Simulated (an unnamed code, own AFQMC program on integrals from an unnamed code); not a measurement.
# MnS+ (quintet): quantum Monte Carlo beside coupled cluster, def2-TZVPP

Aim: compute MnS+ (quintet) with auxiliary-field quantum Monte Carlo on the same integrals as coupled cluster, and set the energies side by side.

Program: unnamed code, Gaussian basis, and an in-house AFQMC program on its integrals; all values are calculated. Level of theory: def2-TZVPP, frozen cores. These are calculated values, not measurements.

Plan: PBE (unrestricted); r2SCAN (unrestricted); CCSD(T) on UHF; PBE0 (unrestricted); B3LYP (unrestricted); CCSDT(Q) on UHF; wB97M-V (unrestricted); B2PLYP (unrestricted); CCSD(T) on UHF; Phaseless AFQMC, CISD trial on UHF; CCSD(T) on ROHF; CCSDT(Q) on ROHF; Phaseless AFQMC, CISD trial on ROHF.

### 1 The system

The geometry is a PBE0/def2-TZVP stationary point (not a proven minimum) of the parent state, kept for this charge and spin.

2 atoms, charge 1, spin multiplicity 5.

Atoms are counted from 1 here; the program's logs count them from 0.

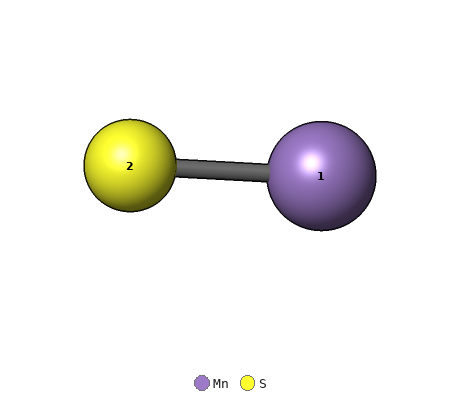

The geometry (manganese light purple, sulfur yellow); atoms are numbered from 1 in the order of the file.

### 2 PBE (unrestricted)

Input file in.yaml:

```yaml
crystal:
  periodic: [false, false, false]
  atoms:
    - {symbol: Mn, position_ang: [0.000000, 0.000000, 0.000000]}
    - {symbol: S, position_ang: [0.000000, 0.000000, 2.056200]}
basis:
  gaussian: {orbitals: def2-TZVPP}
total_charge: 1
magnetization: {spin_polarized: true, initial_magnetization: 4}
hamiltonian: {xc: {name: PBE}}
output: {orbitals: {seedname: orbitals}}
```

Started as:

```console
> dft run in.yaml --threads 1 --pin off --events-out ev --progress --plain --max-ram 8192MiB --backend cpu
```

The log of the run:

```text
Functional definition: PBE
  name "PBE"
  cite "Perdew, Burke & Ernzerhof, Phys. Rev. Lett. 77, 3865 (1996) doi:10.1103/PhysRevLett.77.3865"
  parent pbe
  parameter kappa = 0.804
  parameter beta = 0.06672455060314922
  exchange = pbe_x(kappa = kappa, mu = beta*pi^2/3)
  correlation = pbe_c(beta = beta)
741 factors; their error is unknown
mean field evaluation 1: about -42053.7391 eV, gradient 1.7e2 eV
mean field evaluation 2: about -41510.1015 eV, gradient 4.0e2 eV
mean field evaluation 4: about -42129.3423 eV, gradient 5.5e1 eV
mean field evaluation 8: about -42136.9882 eV, gradient 6.2e0 eV
mean field evaluation 16: about -42137.1286 eV, gradient 4.9e-4 eV
mean field evaluation 32: about -42117.1717 eV, gradient 3.1e1 eV
mean field evaluation 64: about -42135.8559 eV, gradient 1.9e1 eV
mean field evaluation 96: about -42104.3401 eV, gradient 9.3e1 eV
mean field evaluation 128: about -42133.4986 eV, gradient 1.2e-4 eV
mean field evaluation 160: about -42133.6932 eV, gradient 1.4e0 eV
mean field -42137.12861441 eV, -1548.5109150081 hartree, gradient 3.2e-6 eV, S^2 6.563825; 12 other end points of the search recorded, 0 dependent functions left out
reference -42137.12864941 eV, -1548.5109162940 hartree; 22, 18 occupied and 84, 88 virtual orbitals, 741 factors
Total energy: -42137.12864941 eV, -1548.5109162940 hartree
```

Run time: 16 s. Hardware: 1 thread of AMD EPYC 7R13 (Zen 3), shared host; peak memory 1.9 GiB.

From the report: ⟨S²⟩ of the determinant 6.564 (pure quintet: 6.00). The determinant is far from a pure spin state, so its energy mixes those of several spin states (harmless only where they are near-degenerate, as at dissociation).

### 3 r2SCAN (unrestricted)

in.yaml, as its differences from that of step 2:

```diff
@@ -9,3 +9,2 @@
 magnetization: {spin_polarized: true, initial_magnetization: 4}
-hamiltonian: {xc: {name: PBE}}
-output: {orbitals: {seedname: orbitals}}
+hamiltonian: {xc: {name: r2SCAN}}
```

Launched as before.

The log of the run (excerpt; [...] marks lines left out):

```text
Functional definition: r2SCAN
  name "r2SCAN"
  cite "Furness, Kaplan, Ning, Perdew & Sun, J. Phys. Chem. Lett. 11, 8208 (2020) doi:10.1021/acs.jpclett.0c02405"
  cite "Furness, Kaplan, Ning, Perdew & Sun, J. Phys. Chem. Lett. 11, 9248 (2020) doi:10.1021/acs.jpclett.0c03077"
  parent r2scan
[...]
741 factors; their error is unknown
[...]
mean field -42146.90763782 eV, -1548.8702874900 hartree, gradient 6.0e-5 eV, S^2 6.755080; 7 other end points of the search recorded, 0 dependent functions left out
reference -42146.90764927 eV, -1548.8702879105 hartree; 22, 18 occupied and 84, 88 virtual orbitals, 741 factors
Total energy: -42146.90764927 eV, -1548.8702879105 hartree
```

Run time: 20 s. Hardware: 1 thread of AMD EPYC 7R13 (Zen 3), shared host; peak memory 1.9 GiB.

From the report: ⟨S²⟩ of the determinant 6.755 (pure quintet: 6.00). The determinant is far from a pure spin state, so its energy mixes those of several spin states (harmless only where they are near-degenerate, as at dissociation).

### 4 CCSD(T) on UHF

in.yaml, as its differences from that of step 3:

```diff
@@ -9,2 +9,2 @@
 magnetization: {spin_polarized: true, initial_magnetization: 4}
-hamiltonian: {xc: {name: r2SCAN}}
+correlation: {method: ccsd_t, electrons: outside_noble_gas, hamiltonian_folder: ham}
```

Started as:

```console
> dft run in.yaml --threads 1 --pin off --events-out ev --progress --plain --max-ram 24576MiB --backend cuda --devices 0, --max-vram 18GiB
```

The log of the run (excerpt; [...] marks lines left out):

```text
Functional definition: HF
  name "HF"
  cite "Fock, Z. Phys. 61, 126 (1930) doi:10.1007/BF01340294"
  parent pbe
[...]
701 factors; integrals over basis functions are off by at most 1.2e-3 eV
[...]
mean field -42099.59837802 eV, -1547.1317042596 hartree, gradient 3.1e-6 eV, S^2 7.010512; 25 other end points of the search recorded, 0 dependent functions left out
determinant -42099.59837802 eV, -1547.1317042596 hartree, with singles and doubles -42107.29981014 eV, -1547.4147266697 hartree
determinant -42098.20457780 eV, -1547.0804830464 hartree, with singles and doubles -42106.01646283 eV, -1547.3675645259 hartree
determinant -42098.00301180 eV, -1547.0730756323 hartree, with singles and doubles -42104.95923382 eV, -1547.3287120764 hartree
determinant -42096.73182887 eV, -1547.0263605212 hartree, with singles and doubles -42105.66785558 eV, -1547.3547534458 hartree
[...]
determinant -42096.37955286 eV, -1547.0134146167 hartree, with singles and doubles -42104.98590860 eV, -1547.3296923564 hartree
determinant -42096.29416076 eV, -1547.0102765150 hartree, with singles and doubles -42104.88385192 eV, -1547.3259418427 hartree
determinant -42094.50169667 eV, -1546.9444046744 hartree, with singles and doubles -42106.07371662 eV, -1547.3696685640 hartree
14 core orbitals not correlated: weight in the atoms' cores, before any rotation towards them, 0.999 or more for the frozen orbitals, at most 0.000 for the correlated occupied ones
reference -42099.59837802 eV, -1547.1317042596 hartree; 8, 4 occupied and 84, 88 virtual orbitals, 701 factors
second order -6.88237571 eV of doubles, -0.00000000 eV of singles
cycle   1  -7.66939969 eV  change   -5.1e-1 eV  update   2.8e-2
[...]
cycle  17  -7.75916658 eV  change    2.0e-6 eV  update   7.2e-6
perturbative correction -0.36313213 eV, -0.0133448598 hartree
Total energy: -42107.72067674 eV, -1547.4301932319 hartree
```

It took 36 s on 1 × NVIDIA H100 80GB HBM3 with 1 thread of AMD EPYC 7R13 (Zen 3), shared host; peak host memory 1.9 GiB.

From the report: ⟨S²⟩ of the determinant 7.011 (pure quintet: 6.00); correlation -8.1223 eV; T1 0.040; largest double amplitude 0.04. The determinant is far from a pure spin state, so its energy mixes those of several spin states (harmless only where they are near-degenerate, as at dissociation).

This run also writes the integrals to the folder ham.

### 5 PBE0 (unrestricted)

in.yaml, as its differences from that of step 4:

```diff
@@ -9,2 +9,3 @@
 magnetization: {spin_polarized: true, initial_magnetization: 4}
-correlation: {method: ccsd_t, electrons: outside_noble_gas, hamiltonian_folder: ham}
+hamiltonian: {xc: {name: PBE0}}
+output: {orbitals: {seedname: orbitals}}
```

Started as:

```console
> dft run in.yaml --threads 1 --pin off --events-out ev --progress --plain --max-ram 8192MiB --backend cpu
```

The log of the run (excerpt; [...] marks lines left out):

```text
Functional definition: PBE0
  name "PBE0"
  cite "Adamo & Barone, J. Chem. Phys. 110, 6158 (1999) doi:10.1063/1.478522"
  cite "Perdew, Burke & Ernzerhof, Phys. Rev. Lett. 77, 3865 (1996) doi:10.1103/PhysRevLett.77.3865"
  parent pbe
[...]
827 factors; their error is unknown
[...]
mean field -42138.45992797 eV, -1548.5598398791 hartree, gradient 5.0e-5 eV, S^2 6.825678; 6 other end points of the search recorded, 0 dependent functions left out
reference -42138.45995304 eV, -1548.5598408001 hartree; 22, 18 occupied and 84, 88 virtual orbitals, 827 factors
Total energy: -42138.45995304 eV, -1548.5598408001 hartree
```

It took 12 s on 1 thread of AMD EPYC 7R13 (Zen 3), shared host; peak memory 1.9 GiB.

From the report: ⟨S²⟩ of the determinant 6.826 (pure quintet: 6.00). The determinant is far from a pure spin state, so its energy mixes those of several spin states (harmless only where they are near-degenerate, as at dissociation).

### 6 B3LYP (unrestricted)

in.yaml, as its differences from that of step 5:

```diff
@@ -9,3 +9,2 @@
 magnetization: {spin_polarized: true, initial_magnetization: 4}
-hamiltonian: {xc: {name: PBE0}}
-output: {orbitals: {seedname: orbitals}}
+hamiltonian: {xc: {name: B3LYP}}
```

Same command.

The log of the run (excerpt; [...] marks lines left out):

```text
Functional definition: B3LYP
  name "B3LYP"
  cite "Stephens, Devlin, Chabalowski & Frisch, J. Phys. Chem. 98, 11623 (1994) doi:10.1021/j100096a001"
  cite "Becke, Phys. Rev. A 38, 3098 (1988) doi:10.1103/PhysRevA.38.3098"
  cite "Lee, Yang & Parr, Phys. Rev. B 37, 785 (1988) doi:10.1103/PhysRevB.37.785"
  cite "Vosko, Wilk & Nusair, Can. J. Phys. 58, 1200 (1980) doi:10.1139/p80-159"
[...]
805 factors; their error is unknown
[...]
mean field -42149.15182565 eV, -1548.9527598714 hartree, gradient 1.6e-5 eV, S^2 6.762729; 6 other end points of the search recorded, 0 dependent functions left out
reference -42149.15201652 eV, -1548.9527668858 hartree; 22, 18 occupied and 84, 88 virtual orbitals, 805 factors
Total energy: -42149.15201652 eV, -1548.9527668858 hartree
```

It took 13 s on 1 thread of AMD EPYC 7R13 (Zen 3), shared host; peak memory 1.9 GiB.

From the report: ⟨S²⟩ of the determinant 6.763 (pure quintet: 6.00). The determinant is far from a pure spin state, so its energy mixes those of several spin states (harmless only where they are near-degenerate, as at dissociation).

### 7 CCSDT(Q) on UHF

in.yaml, as its differences from that of step 6:

```diff
@@ -9,2 +9,2 @@
 magnetization: {spin_polarized: true, initial_magnetization: 4}
-hamiltonian: {xc: {name: B3LYP}}
+correlation: {method: ccsdt_q, electrons: outside_noble_gas}
```

Started as:

```console
> dft run in.yaml --threads 1 --pin off --events-out ev --progress --plain --max-ram 24576MiB --backend cuda --devices 0, --max-vram 18GiB
```

The log of the run (excerpt; [...] marks lines left out):

```text
Functional definition: HF
  name "HF"
  cite "Fock, Z. Phys. 61, 126 (1930) doi:10.1007/BF01340294"
  parent pbe
[...]
1277 factors; integrals over basis functions are off by at most 1.6e-7 eV
[...]
mean field -42099.59840291 eV, -1547.1317051742 hartree, gradient 4.3e-6 eV, S^2 7.010512; 25 other end points of the search recorded, 0 dependent functions left out
determinant -42099.59840291 eV, -1547.1317051742 hartree, with singles and doubles -42107.29981373 eV, -1547.4147268018 hartree
determinant -42098.20461347 eV, -1547.0804843570 hartree, with singles and doubles -42106.01648175 eV, -1547.3675652212 hartree
determinant -42098.00302502 eV, -1547.0730761181 hartree, with singles and doubles -42104.95923572 eV, -1547.3287121464 hartree
determinant -42096.73186750 eV, -1547.0263619408 hartree, with singles and doubles -42105.66801058 eV, -1547.3547591419 hartree
[...]
determinant -42096.37959231 eV, -1547.0134160663 hartree, with singles and doubles -42104.98617380 eV, -1547.3297021025 hartree
determinant -42096.29419594 eV, -1547.0102778076 hartree, with singles and doubles -42104.88507988 eV, -1547.3259869694 hartree
determinant -42094.50173178 eV, -1546.9444059649 hartree, with singles and doubles -42106.07342557 eV, -1547.3696578681 hartree
14 core orbitals not correlated: weight in the atoms' cores, before any rotation towards them, 0.999 or more for the frozen orbitals, at most 0.000 for the correlated occupied ones
reference -42099.59840291 eV, -1547.1317051742 hartree; 8, 4 occupied and 84, 88 virtual orbitals, 1277 factors
second order -6.88237708 eV of doubles, -0.00000000 eV of singles
cycle   1  -7.34939865 eV  change   -4.7e-1 eV  update   9.6e-2
[...]
cycle  10  -8.22093431 eV  change   -1.3e-6 eV  update   3.5e-7
perturbative correction -0.04223477 eV, -0.0015520992 hartree
Total energy: -42107.86157199 eV, -1547.4353710368 hartree
```

Run time: 57 s. Hardware: 1 × NVIDIA H100 80GB HBM3 with 1 thread of AMD EPYC 7R13 (Zen 3), shared host; peak host memory 1.9 GiB.

From the report: ⟨S²⟩ of the determinant 7.011 (pure quintet: 6.00); correlation -8.2632 eV; T1 0.053; largest double amplitude 0.12. The determinant is far from a pure spin state, so its energy mixes those of several spin states (harmless only where they are near-degenerate, as at dissociation).

### 8 wB97M-V (unrestricted)

in.yaml, as its differences from that of step 7:

```diff
@@ -9,2 +9,3 @@
 magnetization: {spin_polarized: true, initial_magnetization: 4}
-correlation: {method: ccsdt_q, electrons: outside_noble_gas}
+hamiltonian: {xc: {name: wB97M-V}}
+output: {orbitals: {seedname: orbitals}}
```

Started as:

```console
> dft run in.yaml --threads 1 --pin off --events-out ev --progress --plain --max-ram 8192MiB --backend cpu
```

The log of the run (excerpt; [...] marks lines left out):

```text
Functional definition: wB97M-V
  name "wB97M-V"
  cite "Mardirossian & Head-Gordon, J. Chem. Phys. 144, 214110 (2016) doi:10.1063/1.4952647"
  cite "Becke, J. Chem. Phys. 107, 8554 (1997) doi:10.1063/1.475007"
  cite "Vydrov & Van Voorhis, J. Chem. Phys. 133, 244103 (2010) doi:10.1063/1.3521275"
  # Of w^i u^j: cxij and so on, Table III.
[...]
  gx(w, u) = 1 - cx + cx01*u + cx10*w
  gss(w, u) = css00 + css04*u^4 + css10*w + css20*w^2 + css43*w^4*u^3
  gos(w, u) = cos00 + cos10*w + (cos20 + cos21*u)*w^2 + (cos60 + cos61*u)*w^6
[...]
      + integral(e_c_pw_mod_opposite_spin*gos(b97_w_opposite, b97_u_opposite)) + vv10(b, c)
791 factors; their error is unknown
108 factors; integrals over basis functions are off by at most 7.9e-5 eV
[...]
mean field -42145.41438976 eV, -1548.8154116358 hartree, gradient 6.1e-5 eV, S^2 6.798241; 7 other end points of the search recorded, 0 dependent functions left out
reference -42145.41442441 eV, -1548.8154129092 hartree; 22, 18 occupied and 84, 88 virtual orbitals, 791 factors
Total energy: -42145.41442441 eV, -1548.8154129092 hartree
```

It took 44 s on 1 thread of AMD EPYC 7R13 (Zen 3), shared host; peak memory 1.9 GiB.

From the report: ⟨S²⟩ of the determinant 6.798 (pure quintet: 6.00). The determinant is far from a pure spin state, so its energy mixes those of several spin states (harmless only where they are near-degenerate, as at dissociation).

### 9 B2PLYP (unrestricted)

in.yaml, as its differences from that of step 8:

```diff
@@ -9,3 +9,3 @@
 magnetization: {spin_polarized: true, initial_magnetization: 4}
-hamiltonian: {xc: {name: wB97M-V}}
-output: {orbitals: {seedname: orbitals}}
+hamiltonian: {xc: {name: B2PLYP}}
+correlation: {electrons: outside_noble_gas}
```

Launched as before.

The log of the run (excerpt; [...] marks lines left out):

```text
Functional definition: B2PLYP
  name "B2PLYP"
  cite "Grimme, J. Chem. Phys. 124, 034108 (2006) doi:10.1063/1.2148954"
  cite "Becke, Phys. Rev. A 38, 3098 (1988) doi:10.1103/PhysRevA.38.3098"
  cite "Lee, Yang & Parr, Phys. Rev. B 37, 785 (1988) doi:10.1103/PhysRevB.37.785"
[...]
701 factors; integrals over basis functions are off by at most 1.2e-3 eV
[...]
mean field -42134.66112969 eV, -1548.4202366171 hartree, gradient 7.0e-6 eV, S^2 6.923870; 8 other end points of the search recorded, 0 dependent functions left out
14 core orbitals not correlated: weight in the atoms' cores, before any rotation towards them, 0.999 or more for the frozen orbitals, at most 0.000 for the correlated occupied ones
reference -42134.66124751 eV, -1548.4202409467 hartree; 8, 4 occupied and 84, 88 virtual orbitals, 701 factors
second order -9.16647644 eV of doubles, -0.00000000 eV of singles
Total energy: -42137.13619614 eV, -1548.5111936316 hartree
```

Run time: 29 s. Hardware: 1 thread of AMD EPYC 7R13 (Zen 3), shared host; peak memory 1.9 GiB.

From the report: ⟨S²⟩ of the determinant 6.924 (pure quintet: 6.00). The determinant is far from a pure spin state, so its energy mixes those of several spin states (harmless only where they are near-degenerate, as at dissociation).

### 10 CCSD(T) on UHF

Input file in.yaml:

```yaml
crystal:
  periodic: [false, false, false]
  atoms:
    - {symbol: Mn, position_ang: [0.000000, 0.000000, 0.000000]}
    - {symbol: S, position_ang: [0.000000, 0.000000, 2.056200]}
basis:
  gaussian: {orbitals: "def2-QZVPP.json"}
total_charge: 1
magnetization: {spin_polarized: true, initial_magnetization: 4}
correlation: {method: ccsd_t, electrons: outside_noble_gas}
```

Started as:

```console
> dft run in.yaml --threads 1 --pin off --events-out ev --progress --plain --max-ram 24576MiB --backend cuda --devices 0, --max-vram 18GiB
```

The log of the run (excerpt; [...] marks lines left out):

```text
Functional definition: HF
  name "HF"
  cite "Fock, Z. Phys. 61, 126 (1930) doi:10.1007/BF01340294"
  parent pbe
[...]
1108 factors; integrals over basis functions are off by at most 9.3e-4 eV
[...]
mean field -42100.53585633 eV, -1547.1661559518 hartree, gradient 2.7e-6 eV, S^2 7.011005; 26 other end points of the search recorded, 0 dependent functions left out
determinant -42100.53585633 eV, -1547.1661559518 hartree, with singles and doubles -42108.84347321 eV, -1547.4714552413 hartree
determinant -42099.14178788 eV, -1547.1149248815 hartree, with singles and doubles -42107.55764387 eV, -1547.4242018845 hartree
determinant -42098.93093061 eV, -1547.1071760196 hartree, with singles and doubles -42106.41563690 eV, -1547.3822339025 hartree
determinant -42097.68355208 eV, -1547.0613357040 hartree, with singles and doubles -42107.23142871 eV, -1547.4122136986 hartree
[...]
determinant -42097.33396084 eV, -1547.0484884631 hartree, with singles and doubles -42106.55357633 eV, -1547.3873030829 hartree
determinant -42097.25211429 eV, -1547.0454806578 hartree, with singles and doubles -42106.45356543 eV, -1547.3836277502 hartree
determinant -42095.43233752 eV, -1546.9786050950 hartree, with singles and doubles -42107.59971353 eV, -1547.4257479161 hartree
14 core orbitals not correlated: weight in the atoms' cores, before any rotation towards them, 0.999 or more for the frozen orbitals, at most 0.000 for the correlated occupied ones
reference -42100.53585633 eV, -1547.1661559518 hartree; 8, 4 occupied and 148, 152 virtual orbitals, 1108 factors
second order -7.46966984 eV of doubles, -0.00000000 eV of singles
cycle   1  -8.19824549 eV  change   -8.0e-1 eV  update   2.9e-2
[...]
cycle  16  -8.28757380 eV  change   -4.1e-7 eV  update   1.2e-5
perturbative correction -0.41711822 eV, -0.0153288118 hartree
Total energy: -42109.24054834 eV, -1547.4860474832 hartree
```

It took 41 s on 1 × NVIDIA H100 80GB HBM3 with 1 thread of AMD EPYC 7R13 (Zen 3), shared host; peak host memory 1.9 GiB.

From the report: ⟨S²⟩ of the determinant 7.011 (pure quintet: 6.00); correlation -8.7047 eV; T1 0.040; largest double amplitude 0.04. The determinant is far from a pure spin state, so its energy mixes those of several spin states (harmless only where they are near-degenerate, as at dissociation).

[end of part 1 of 2]
